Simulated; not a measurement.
# MnAu: structure types compared, part 2 of 4

Which of 2 starting structures gives the lowest energy for MnAu? Each is relaxed alike.

DFT PBE, scalar-relativistic, plane waves, PAW. The steps go on from the part before.

### Step 3. The relaxation (candidate A)

File input.yaml:

```yaml
crystal:
  lattice:
    - [3.20775807, 0.0, 0.0]
    - [0.0, 3.20775807, 0.0]
    - [0.0, 0.0, 3.20775807]
  atoms:
    - { symbol: Mn, position: [0.5, 0.5, 0.5], spin: 4.3 }
    - { symbol: Au, position: [0.0, 0.0, 0.0] }
basis:
  ecutwfc: 420
kpoints:
  mp_grid: { grid: [18, 18, 18] }
hamiltonian:
  xc: pbe
scf:
  occupations: { method: gaussian, width: 0.1 }
output:
  forces: true
  stress: true
  eigenvalues: true
  populations: true
magnetization:
  spin_polarized: true
relax:
  adjacent_minimum: "off"
  f_tol: 0.01
  max_steps: 80
  cell: { stress_tol: 0.05 }
```

Run with:

```console
$ dft run input.yaml --threads 1 --pin off --max-ram 2560MiB --backend cpu --events-out ev --progress --plain --runs-dir out
```

Standard output:

```text
Warning: RAYON_NUM_THREADS=1 ignored (pool sized by the plan → 1); use --threads N
Engine: dft, aarch64-unknown-linux-gnu
Pseudopotentials: kind: paw
Pseudopotential: Mn, paw, valence charge 15, recommended cutoff 420 eV (normal), Mn.paw
Pseudopotential: Au, paw, valence charge 19, recommended cutoff 420 eV (normal), Au.paw
Functional definition: PBE
  parameter kappa = 0.804
  parameter beta = 0.06672455060314922
  exchange = pbe_x(kappa = kappa, mu = beta*pi^2/3)
  correlation = pbe_c(beta = beta)
Crystal: 2 atoms, lattice volume = 33.007 Å³
Basis set: ecut = 420 eV, 619 PW (Γ), exchange–correlation on 48×48×48 points (8 copies of the dense FFT grid, shifted against one another)
Bands: 24, of which v1, the nominal top of the filled ones, is band 17 counted from 1 (16 counted from 0)
Symmetry: 48 space group operations
Space group: Pm-3m (ITA 221), of the structure as read, at distance tolerance 3.2e-5 Å
Magnetic group: BNS 221.92 (UNI 1594), of the structure as read, at distance tolerance 3.2e-5 Å
k-points: 220 of 5832
Non-local potential: Mn, projectors of the file, l = 0: 3, l = 1: 2, l = 2: 3, l = 3: 1
Non-local potential: Au, projectors of the file, l = 0: 3, l = 1: 2, l = 2: 2, l = 3: 1
PAW form: soft (Blöchl's): semilocal exchange-correlation on the pseudo side does not see the compensation charge
PAW one-centre angular grid: Mn, 590 points (default); XC on 64 Gauss nodes
PAW one-centre angular grid: Au, 590 points (default); XC on 64 Gauss nodes
Initial density: superposition of atomic densities (chi_scale 0.1, normalization cell, long waves kept (reshape's long-wave potential 0.00 eV rms))
Starting moments: Σ|m| = 4.3 μB on 1 of 2 sites
Initial wavefunctions: pseudopotential atomic-orbital guess
Functional: x = pbe(κ = 0.804, μ = 0.2195149727645171), c = pbe(β = 0.06672455060314922)
SCF iter   1: F=—  HF=-17052.696058 eV  |F-HF|=—  |Δ(HF+E_count)|=         —  Δρ=1.84e-1 (↑1.44e-1 ↓1.84e-1)  dr2=5.15e1  dr2_m=1.69e-1  M=3.785 μB ∫|m|=3.826 μB  β_m=0.30  ethr=3.10e-3  ⟨swp⟩=4.4  Hψ=38618  notcnv=0
Mixer restart at iter 1: flushing history
preconditioner: auto → none  [metal: Δε(μ)=0.005 eV  Ē_g=9.068 eV  σ=0.100 eV  W_gap=0.03  n_scr=6 (ndim 8)  ℏωp=27.4 eV  f_vac=0.000  D(μ)=4.36/eV (n_scr^D=80)  sad-step TF]
SCF iter   2: F=—  HF=-17049.395022 eV  |F-HF|=—  |Δ(HF+E_count)|=    3.30e0  Δρ=6.24e-2 (↑4.68e-2 ↓6.24e-2)  dr2=7.19e0  dr2_m=2.55e-2  M=3.999 μB ∫|m|=4.074 μB  β_m=0.37  ethr=3.10e-3  ⟨swp⟩=3.1  Hψ=26141  notcnv=0  defer=640
SCF iter   3: F=—  HF=-17048.133604 eV  |F-HF|=—  |Δ(HF+E_count)|=    1.26e0  Δρ=1.57e-2 (↑1.57e-2 ↓1.31e-2)  dr2=1.74e-1  dr2_m=4.27e-3  M=4.016 μB ∫|m|=4.130 μB  β_m=0.49  ethr=3.10e-3  ⟨swp⟩=2.9  Hψ=20804  notcnv=0  defer=699
SCF iter   4: F=—  HF=-17048.142031 eV  |F-HF|=—  |Δ(HF+E_count)|=         —  Δρ=1.73e-2 (↑1.40e-2 ↓1.73e-2)  dr2=2.88e-1  dr2_m=2.52e-3  M=4.078 μB ∫|m|=4.210 μB  β_m=0.49  ethr=5.10e-4  ⟨swp⟩=2.2  Hψ=23930  notcnv=0  defer=751
Mixer restart at iter 4: flushing history
SCF iter   5: F=—  HF=-17048.220020 eV  |F-HF|=—  |Δ(HF+E_count)|=   7.80e-2  Δρ=2.16e-2 (↑2.16e-2 ↓7.61e-3)  dr2=2.68e-1  dr2_m=2.19e-2  M=4.109 μB ∫|m|=4.244 μB  β_m=0.38  ethr=5.10e-4  ⟨swp⟩=3.0  Hψ=21772  notcnv=0  defer=775
SCF iter   6: F=—  HF=-17048.147577 eV  |F-HF|=—  |Δ(HF+E_count)|=   7.24e-2  Δρ=6.59e-3 (↑2.47e-3 ↓6.59e-3)  dr2=8.17e-3  dr2_m=5.52e-3  M=4.113 μB ∫|m|=4.250 μB  β_m=0.32  ethr=5.10e-4  ⟨swp⟩=2.5  Hψ=20106  notcnv=0  defer=783
SCF iter   7: F=—  HF=-17048.160865 eV  |F-HF|=—  |Δ(HF+E_count)|=   1.33e-2  Δρ=2.92e-3 (↑1.95e-3 ↓2.92e-3)  dr2=3.91e-3  dr2_m=1.08e-3  M=4.123 μB ∫|m|=4.263 μB  β_m=0.47  ethr=2.40e-5  ⟨swp⟩=2.0  Hψ=16917  notcnv=0  defer=786
SCF iter   8: F=—  HF=-17048.163227 eV  |F-HF|=—  |Δ(HF+E_count)|=   2.36e-3  Δρ=8.11e-4 (↑5.36e-4 ↓8.11e-4)  dr2=5.08e-4  dr2_m=1.52e-5  M=4.140 μB ∫|m|=4.284 μB  β_m=0.51  ethr=1.15e-5  ⟨swp⟩=2.0  Hψ=20456  notcnv=0  defer=786
SCF iter   9: F=—  HF=-17048.163306 eV  |F-HF|=—  |Δ(HF+E_count)|=   7.95e-5  Δρ=1.64e-4 (↑6.90e-5 ↓1.64e-4)  dr2=7.74e-6  dr2_m=2.92e-6  M=4.138 μB ∫|m|=4.281 μB  β_m=0.58  ethr=1.50e-6  ⟨swp⟩=2.1  Hψ=18387  notcnv=0  defer=785
SCF iter  10: F=—  HF=-17048.163306 eV  |F-HF|=—  |Δ(HF+E_count)|=   6.36e-8  Δρ=6.04e-5 (↑6.04e-5 ↓4.84e-5)  dr2=4.69e-8  dr2_m=8.77e-7  M=4.138 μB ∫|m|=4.282 μB  β_m=0.79  ethr=2.28e-8  ⟨swp⟩=2.0  Hψ=17500  notcnv=0  defer=785
SCF iter  11: F=—  HF=-17048.163306 eV  |F-HF|=—  |Δ(HF+E_count)|=   2.84e-7  Δρ=2.36e-5 (↑4.87e-6 ↓2.36e-5)  dr2=2.77e-7  dr2_m=3.88e-8  M=4.138 μB ∫|m|=4.282 μB  β_m=0.81  ethr=1.38e-10  ⟨swp⟩=2.0  Hψ=18110  notcnv=0  defer=785
SCF iter  12: F=—  HF=-17048.163306 eV  |F-HF|=—  |Δ(HF+E_count)|=   4.20e-8  Δρ=5.71e-6 (↑1.49e-6 ↓5.71e-6)  dr2=1.06e-8  dr2_m=3.47e-9  M=4.138 μB ∫|m|=4.282 μB  β_m=0.90  ethr=1.38e-10  ⟨swp⟩=2.0  Hψ=15945  notcnv=0  defer=785
SCF iter  13: F=-17048.163306 eV  HF=-17048.163306 eV  |F-HF|=8.22e-10  |Δ(HF+E_count)|=  5.75e-10  Δρ=1.02e-6 (↑6.09e-7 ↓1.02e-6)  dr2=9.60e-10  dr2_m=2.46e-11  M=4.138 μB ∫|m|=4.282 μB  ethr=3.13e-11  ⟨swp⟩=6.6  Hψ=41054  notcnv=0
SCF 1 converged in 13 iterations: F = -17048.163306 eV  dr2 = 9.60e-10
relax step   1: F+E_penalty+E_count = -17048.16330641 eV  Δ(F+E_penalty+E_count) = +0.000e0 eV  max|allowed force component| = 1.624e-29 eV/Å  Δτ_max = 0.0000 Å  P = +0.969 GPa  Ω = 33.007 Å³  (13 SCF iters, dr2 threshold 1.00e-7 eV, accepted)
Crystal: 2 atoms, lattice volume = 33.485 Å³
Basis set: ecut = 420 eV, 691 PW (Γ), exchange–correlation on 48×48×48 points (8 copies of the dense FFT grid, shifted against one another)
Initial density: handed on by an earlier stage of this run
Starting moments: Σ|m| = 4.3 μB on 1 of 2 sites; this step starts from the density that it was given
Initial wavefunctions: those handed on with the density
iter 1 solved again at ethr=9.39e-6 eV; its pass at ethr=3.10e-3 eV (dr2=3.19e-3 eV) is discarded
SCF iter   1: F=—  HF=-17048.163829 eV  |F-HF|=—  |Δ(HF+E_count)|=         —  Δρ=1.90e-3 (↑1.53e-3 ↓1.90e-3)  dr2=3.35e-3  dr2_m=4.80e-4  M=4.157 μB ∫|m|=4.304 μB  β_m=0.65  ethr=9.39e-6  ⟨swp⟩=1.4  Hψ=49788  notcnv=0
preconditioner: auto → none  [metal: Δε(μ)=0.012 eV  Ē_g=9.979 eV  σ=0.100 eV  W_gap=0.07  n_scr=6 (ndim 8)  ℏωp=27.2 eV  f_vac=0.000  D(μ)=1.12/eV (n_scr^D=6)]
SCF iter   2: F=—  HF=-17048.164462 eV  |F-HF|=—  |Δ(HF+E_count)|=   6.33e-4  Δρ=1.80e-3 (↑1.80e-3 ↓1.51e-3)  dr2=3.57e-3  dr2_m=1.64e-4  M=4.161 μB ∫|m|=4.307 μB  β_m=0.34  ethr=9.39e-6  ⟨swp⟩=2.3  Hψ=16568  notcnv=0
SCF iter   3: F=—  HF=-17048.163377 eV  |F-HF|=—  |Δ(HF+E_count)|=   1.09e-3  Δρ=7.12e-4 (↑6.25e-4 ↓7.12e-4)  dr2=6.01e-5  dr2_m=1.22e-4  M=4.160 μB ∫|m|=4.305 μB  β_m=0.52  ethr=9.39e-6  ⟨swp⟩=2.0  Hψ=14107  notcnv=0
SCF iter   4: F=—  HF=-17048.163519 eV  |F-HF|=—  |Δ(HF+E_count)|=   1.42e-4  Δρ=4.06e-4 (↑4.06e-4 ↓1.65e-4)  dr2=1.40e-5  dr2_m=2.33e-5  M=4.163 μB ∫|m|=4.308 μB  β_m=0.48  ethr=1.77e-7  ⟨swp⟩=2.0  Hψ=18053  notcnv=0
SCF iter   5: F=—  HF=-17048.163524 eV  |F-HF|=—  |Δ(HF+E_count)|=   5.62e-6  Δρ=8.56e-5 (↑5.21e-5 ↓8.56e-5)  dr2=1.98e-6  dr2_m=7.02e-7  M=4.163 μB ∫|m|=4.308 μB  β_m=0.66  ethr=4.11e-8  ⟨swp⟩=2.0  Hψ=16417  notcnv=0
SCF iter   6: F=—  HF=-17048.163534 eV  |F-HF|=—  |Δ(HF+E_count)|=   9.80e-6  Δρ=3.77e-5 (↑2.29e-5 ↓3.77e-5)  dr2=1.29e-6  dr2_m=2.80e-8  M=4.164 μB ∫|m|=4.308 μB  β_m=0.83  ethr=5.84e-9  ⟨swp⟩=2.2  Hψ=17952  notcnv=0
SCF iter   7: F=—  HF=-17048.163536 eV  |F-HF|=—  |Δ(HF+E_count)|=   2.11e-6  Δρ=9.09e-6 (↑9.09e-6 ↓7.31e-6)  dr2=7.35e-8  dr2_m=1.43e-9  M=4.164 μB ∫|m|=4.309 μB  β_m=0.90  ethr=3.79e-9  ⟨swp⟩=2.1  Hψ=15530  notcnv=0
SCF iter   8: F=-17048.163536 eV  HF=-17048.163536 eV  |F-HF|=4.43e-9  |Δ(HF+E_count)|=   4.05e-8  Δρ=2.33e-6 (↑1.56e-6 ↓2.33e-6)  dr2=5.06e-9  dr2_m=1.78e-10  M=4.164 μB ∫|m|=4.309 μB  ethr=2.16e-10  ⟨swp⟩=2.2  Hψ=34665  notcnv=0
SCF 2 converged in 8 iterations: F = -17048.163536 eV  dr2 = 5.06e-9
relax step   2: F+E_penalty+E_count = -17048.16353610 eV  Δ(F+E_penalty+E_count) = -2.297e-4 eV  max|allowed force component| = 8.546e-30 eV/Å  Δτ_max = 0.0000 Å  P = -0.667 GPa  Ω = 33.485 Å³  energy of the carried Pulay correction = -1.965e-4 eV  (8 SCF iters, dr2 threshold 2.00e-7 eV, accepted)
Crystal: 2 atoms, lattice volume = 33.288 Å³
iter 1 solved again at ethr=1.48e-6 eV; its pass at ethr=3.10e-3 eV (dr2=5.04e-4 eV) is discarded
SCF iter   1: F=—  HF=-17048.164086 eV  |F-HF|=—  |Δ(HF+E_count)|=         —  Δρ=7.86e-4 (↑5.91e-4 ↓7.86e-4)  dr2=5.76e-4  dr2_m=7.37e-5  M=4.157 μB ∫|m|=4.300 μB  β_m=0.65  ethr=1.48e-6  ⟨swp⟩=2.5  Hψ=49746  notcnv=0
preconditioner: auto → none  [metal: Δε(μ)=0.008 eV  Ē_g=9.991 eV  σ=0.100 eV  W_gap=0.04  n_scr=6 (ndim 8)  ℏωp=27.3 eV  f_vac=0.000  D(μ)=1.14/eV (n_scr^D=6)]
SCF iter   2: F=—  HF=-17048.164201 eV  |F-HF|=—  |Δ(HF+E_count)|=   1.15e-4  Δρ=7.75e-4 (↑7.75e-4 ↓6.21e-4)  dr2=6.36e-4  dr2_m=2.91e-5  M=4.155 μB ∫|m|=4.299 μB  β_m=0.34  ethr=1.48e-6  ⟨swp⟩=2.1  Hψ=17029  notcnv=0
SCF iter   3: F=—  HF=-17048.164008 eV  |F-HF|=—  |Δ(HF+E_count)|=   1.93e-4  Δρ=2.74e-4 (↑2.60e-4 ↓2.74e-4)  dr2=8.37e-6  dr2_m=1.92e-5  M=4.156 μB ∫|m|=4.299 μB  β_m=0.52  ethr=1.48e-6  ⟨swp⟩=2.0  Hψ=14219  notcnv=0
SCF iter   4: F=—  HF=-17048.164026 eV  |F-HF|=—  |Δ(HF+E_count)|=   1.84e-5  Δρ=1.27e-4 (↑1.27e-4 ↓7.38e-5)  dr2=8.19e-7  dr2_m=2.85e-6  M=4.155 μB ∫|m|=4.299 μB  β_m=0.50  ethr=2.46e-8  ⟨swp⟩=2.0  Hψ=17948  notcnv=0
SCF iter   5: F=—  HF=-17048.164029 eV  |F-HF|=—  |Δ(HF+E_count)|=   2.28e-6  Δρ=3.76e-5 (↑1.65e-5 ↓3.76e-5)  dr2=4.47e-7  dr2_m=1.06e-7  M=4.155 μB ∫|m|=4.299 μB  β_m=0.69  ethr=2.41e-9  ⟨swp⟩=2.0  Hψ=16729  notcnv=0
SCF iter   6: F=—  HF=-17048.164031 eV  |F-HF|=—  |Δ(HF+E_count)|=   2.04e-6  Δρ=7.74e-6 (↑6.56e-6 ↓7.74e-6)  dr2=4.71e-8  dr2_m=2.75e-9  M=4.154 μB ∫|m|=4.298 μB  β_m=0.84  ethr=1.31e-9  ⟨swp⟩=2.1  Hψ=16777  notcnv=0
SCF iter   7: F=-17048.164031 eV  HF=-17048.164031 eV  |F-HF|=2.09e-8  |Δ(HF+E_count)|=   1.16e-7  Δρ=4.70e-6 (↑3.59e-6 ↓4.70e-6)  dr2=2.37e-8  dr2_m=2.72e-10  M=4.154 μB ∫|m|=4.298 μB  ethr=1.39e-10  ⟨swp⟩=2.2  Hψ=33155  notcnv=0
SCF 3 converged in 7 iterations: F = -17048.164031 eV  dr2 = 2.37e-8
relax step   3: F+E_penalty+E_count = -17048.16403070 eV  Δ(F+E_penalty+E_count) = -4.946e-4 eV  max|allowed force component| = 4.996e-29 eV/Å  Δτ_max = 0.0000 Å  P = -0.006 GPa  Ω = 33.288 Å³  energy of the carried Pulay correction = -1.160e-4 eV  (7 SCF iters, dr2 threshold 2.00e-7 eV, accepted)
Initial wavefunctions: pseudopotential atomic-orbital guess (no wavefunctions were taken with the density)
iter 1 solved again at ethr=3.57e-9 eV; its pass at ethr=3.10e-3 eV (dr2=1.21e-6 eV) is discarded
SCF iter   1: F=—  HF=-17048.164110 eV  |F-HF|=—  |Δ(HF+E_count)|=         —  Δρ=8.05e-5 (↑8.05e-5 ↓7.89e-5)  dr2=2.36e-7  dr2_m=5.80e-9  M=4.154 μB ∫|m|=4.298 μB  β_m=0.65  ethr=3.57e-9  ⟨swp⟩=3.9  Hψ=74467  notcnv=0
preconditioner: auto → none  [metal: Δε(μ)=0.009 eV  Ē_g=10.000 eV  σ=0.100 eV  W_gap=0.05  n_scr=6 (ndim 8)  ℏωp=27.3 eV  f_vac=0.000  D(μ)=1.15/eV (n_scr^D=6)]
SCF iter   2: F=—  HF=-17048.164138 eV  |F-HF|=—  |Δ(HF+E_count)|=   2.74e-5  Δρ=2.86e-5 (↑2.86e-5 ↓2.80e-5)  dr2=6.47e-8  dr2_m=1.13e-9  M=4.154 μB ∫|m|=4.298 μB  β_m=0.53  ethr=6.95e-10  ⟨swp⟩=2.6  Hψ=15385  notcnv=0
SCF iter   3: F=—  HF=-17048.164141 eV  |F-HF|=—  |Δ(HF+E_count)|=   2.87e-6  Δρ=1.53e-5 (↑1.53e-5 ↓1.42e-5)  dr2=3.13e-8  dr2_m=1.78e-9  M=4.154 μB ∫|m|=4.298 μB  β_m=0.47  ethr=1.90e-10  ⟨swp⟩=2.2  Hψ=15325  notcnv=0
SCF iter   4: F=—  HF=-17048.164142 eV  |F-HF|=—  |Δ(HF+E_count)|=   9.54e-7  Δρ=1.62e-6 (↑1.32e-6 ↓1.62e-6)  dr2=5.25e-10  dr2_m=2.01e-10  M=4.154 μB ∫|m|=4.298 μB  β_m=0.73  ethr=9.22e-11  ⟨swp⟩=2.3  Hψ=14489  notcnv=0
SCF iter   5: F=—  HF=-17048.164142 eV  |F-HF|=—  |Δ(HF+E_count)|=   1.11e-7  Δρ=1.24e-6 (↑1.24e-6 ↓2.72e-7)  dr2=3.53e-10  dr2_m=1.30e-10  M=4.154 μB ∫|m|=4.298 μB  β_m=0.70  ethr=1.54e-12  ⟨swp⟩=2.0  Hψ=17691  notcnv=0
SCF iter   6: F=—  HF=-17048.164142 eV  |F-HF|=—  |Δ(HF+E_count)|=  2.55e-10  Δρ=3.29e-7 (↑3.29e-7 ↓2.94e-7)  dr2=8.83e-11  dr2_m=6.64e-13  M=4.154 μB ∫|m|=4.298 μB  β_m=0.62  ethr=1.04e-12  ⟨swp⟩=2.0  Hψ=16729  notcnv=0
SCF iter   7: F=-17048.164142 eV  HF=-17048.164142 eV  |F-HF|=3.64e-12  |Δ(HF+E_count)|=  1.13e-10  Δρ=1.47e-7 (↑6.56e-8 ↓1.47e-7)  dr2=1.48e-11  dr2_m=6.77e-13  M=4.154 μB ∫|m|=4.298 μB  ethr=1.00e-12  ⟨swp⟩=4.0  Hψ=43857  notcnv=0
SCF 4 converged in 7 iterations: F = -17048.164142 eV  dr2 = 1.48e-11
relax step   4: F+E_penalty+E_count = -17048.16414163 eV  Δ(F+E_penalty+E_count) = -1.109e-4 eV  max|allowed force component| = 2.682e-29 eV/Å  Δτ_max = 0.0000 Å  P = -0.007 GPa  Ω = 33.288 Å³  stress off target by 7.33e-3 GPa  SCF on the basis re-selected at this cell (its energy is not comparable with the rows above)  (7 SCF iters)
basis re-selected at this cell: Δ(F+E_penalty+E_count) = -1.109e-4 eV, ΔP = -0.002 GPa vs the last step (what re-selecting the basis moved, of the pressure what is left beyond the Pulay correction that the steps carried, after the strain that the cell walked since its last selection, with what the two solves' SCF thresholds leave and, on support functions, any second-order correction that the steps lacked; it is no measure of the basis error at this ecutwfc). This SCF's stress stands 7.33e-3 GPa from its target on what of the cell is left free (relax.cell.stress_tol is 5.00e-2 GPa) and its largest allowed force component is 2.68e-29 eV/Å (relax.f_tol is 1.00e-2 eV/Å): within both
SCF converged after 7 iterations
Magnetization: 4.1544 μB (19.0772 up, 14.9228 down)
Absolute magnetization: 4.2994 μB (∫|ρ↑−ρ↓|, with the PAW one-centre terms)
Spin contamination: 0.1231 ħ² per cell (⟨S²⟩ above its minimum at these occupations)
Per-site moments (μB) at R_I (Å): [(3.9596714722552084, 1.1491699826745703), (0.09789824975480411, 1.1491699826745703)]
Free energy (F): -17048.164142 eV
Harris-Foulkes:  -17048.164142 eV  (|F-HF|=3.64e-12)
Internal energy: -17048.158413 eV  (E = F + TS)
E sigma→0 (E₀):  -17048.161277 eV
Entropy (-TS):   -0.005729 eV (-2.864 meV/atom)
Fermi energy:    17.286847 eV
--- Per-component energies (eV) ---
  E_band       = -487.099748
  E_kinetic    = 903.830810
  E_local      = -3729.295992  (includes V_loc(G=0)·N_el)
  E_nonlocal   = 321.577644
  E_hartree    = 1550.803825
  E_xc         = -340.079245
  E_vxc        = -418.540715  (∫ρ·V_xc dr)
  E_paw        = -11010.624474  (= ΣΔE_a)
  E_vpaw       = -666.280731  (= ΣTr[D̂ρ^β])
  E_aug_tail   = 0.001438  (compensation charges beyond the density's cutoff)
  E_ewald      = -4744.372419
  E_smearing   = -0.005729  (= −TS)
  E_closure    = -0.000000  (closes the sum)
  Σ components = -17048.164142   (vs F -17048.164142, Δ=0.00e0)
--- Forces (eV/Å), atoms counted from 1 ---
  atom   1  Mn    -0.00000000    -0.00000000     0.00000000
  atom   2  Au     0.00000000     0.00000000    -0.00000000
  max |Σ_I F_I| component: 4.73e-29 eV/Å
--- Stress (GPa, compression-positive) ---
       -0.007333       0.000000       0.000000
        0.000000      -0.007333      -0.000000
        0.000000      -0.000000      -0.007333
  P = ⅓ Tr σ = -0.0073 GPa (-0.073 kbar)
--- Band table (eV; the first three rows and the last of 440) ---
  k-point 0 ↑: bands = ["-88.7120", "-64.1916", "-40.1271", "-40.1271", "-40.1271", "-32.9236", "-32.9236", "-32.9236", "8.0640", "11.0335", "11.0335", "12.9409", "12.9409", "12.9409", "14.8398", "14.8398", "15.7200", "15.7200", "15.7200", "23.3997", "23.3997", "23.3997", "28.6011", "30.4093"]
  k-point 1 ↑: bands = ["-88.7119", "-64.1916", "-40.1281", "-40.1271", "-40.1271", "-32.9244", "-32.9236", "-32.9236", "8.1176", "11.0524", "11.0626", "12.9336", "12.9336", "12.9541", "14.8168", "14.8489", "15.6744", "15.6744", "15.7036", "23.0112", "23.5132", "23.5132", "28.8316", "30.3751"]
  k-point 2 ↑: bands = ["-88.7119", "-64.1915", "-40.1306", "-40.1268", "-40.1268", "-32.9265", "-32.9236", "-32.9236", "8.2765", "11.1082", "11.1477", "12.9126", "12.9126", "12.9932", "14.7493", "14.8751", "15.5484", "15.5484", "15.6558", "22.0890", "23.8433", "23.8433", "29.1486", "30.2768"]
  k-point 219 ↓: bands = ["-88.6203", "-59.9126", "-40.0455", "-40.0455", "-40.0455", "-28.7516", "-28.7516", "-28.7516", "11.6445", "11.6445", "11.6445", "14.3339", "14.3339", "16.0596", "16.0596", "16.0596", "19.4840", "19.4840", "20.3633", "24.0754", "24.0754", "24.0754", "24.3564", "24.9405"]
--- Relaxed structure (3 steps of the walk, 3 accepted, 1 SCFs on fresh bases) ---
  F+E_penalty+E_count = -17048.16414163 eV   max|allowed force component| = 2.682e-29 eV/Å   (the final SCF, on the basis selected at the relaxed cell)
  cell:  # Å, volume = 33.2881 Å³
    - [3.2168416913541855, -1.925929944387236e-34, 6.419766481290786e-35]
    - [-2.5679065925163143e-34, 3.2168416913541855, 0.0]
    - [6.419766481290786e-35, 0.0, 3.2168416913541855]
  atoms:
    - { symbol: Mn, position: [0.49999999999999994, 0.49999999999999994, 0.49999999999999994] }
    - { symbol: Au, position: [-3.908837928295546e-37, 1.5635351712732823e-37, -1.563535171313099e-37] }
--- Löwdin populations: 2 sites ---
  site symbol       q [e]    m [muB]
     0     Mn     14.5742     4.1356
     1     Au     18.9505     0.0814
  spilling = 0.013979 (of n_electrons = 34.000000)
```

Run time: 1.7 min. Hardware: 1 thread of Arm Neoverse V1, shared host; peak memory 0.59 GiB.

Step by step:

| step | E - E(step 1) (eV/cell) | largest force component (eV/Å) | pressure (GPa) | volume (Å³) |
| --- | --- | --- | --- | --- |
| 1 | 0.0000 | 0.0000 | 0.97 | 33.01 |
| 2 | -0.0002 | 0.0000 | -0.67 | 33.48 |
| 3 | -0.0007 | 0.0000 | -0.01 | 33.29 |
| 4 | -0.0008 | 0.0000 | -0.01 | 33.29 |

Step 1 is the start. Step 4 repeats the geometry before it on a plane-wave basis chosen anew for that cell, so its energy need not be comparable with the rows above.

|  | before | after | change |
| --- | --- | --- | --- |
| a (Å) | 3.208 | 3.217 | +0.3 % |
| b (Å) | 3.208 | 3.217 | +0.3 % |
| c (Å) | 3.208 | 3.217 | +0.3 % |
| volume (Å³/atom) | 16.50 | 16.64 | +0.9 % |
| shortest distance (Å) | 2.778 | 2.786 | +0.3 % |
| space group (0.01 Å) | Pm-3m | Pm-3m | same |

Forces and stress were held to the start's 48 operations: a distortion of lower symmetry was not tested.

Per atom:

| atom | moment in the atom's sphere (μB) | Löwdin electrons |
| --- | --- | --- |
| Mn1 | 3.96 | 14.57 |
| Au2 | 0.10 | 18.95 |

The Löwdin counts miss 0.48 of the 34 electrons, which the atomic orbitals do not span, so they are no charges.

### Step 4. Candidate B: structure listed in a database for this formula (P4/mmm, No. 123)

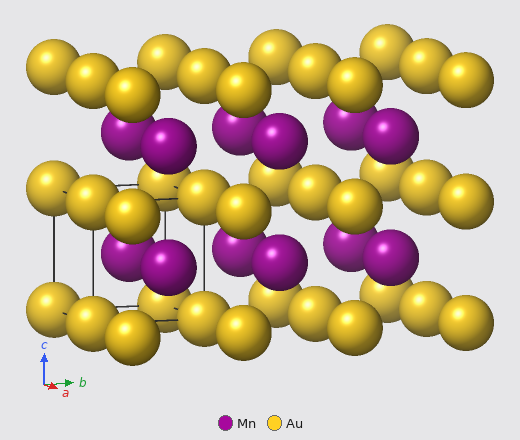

The start of candidate B, seen slightly off an axis (manganese purple, gold amber); 2×3×2 cells, with atoms on the faces drawn twice.

```cif
data_structure
_symmetry_space_group_name_H-M 'P4/mmm'
_symmetry_Int_Tables_number 123
_cell_length_a 3.1887
_cell_length_b 3.1887
_cell_length_c 3.3099
_cell_angle_alpha 90.000
_cell_angle_beta 90.000
_cell_angle_gamma 90.000
_cell_volume 33.65
loop_
_atom_site_label
_atom_site_type_symbol
_atom_site_symmetry_multiplicity
_atom_site_Wyckoff_symbol
_atom_site_fract_x
_atom_site_fract_y
_atom_site_fract_z
_atom_site_occupancy
Mn1 Mn 1 d 0.50000 0.50000 0.50000 1
Au1 Au 1 a 0.00000 0.00000 0.00000 1
```

(Continued in part 3 of 4.)
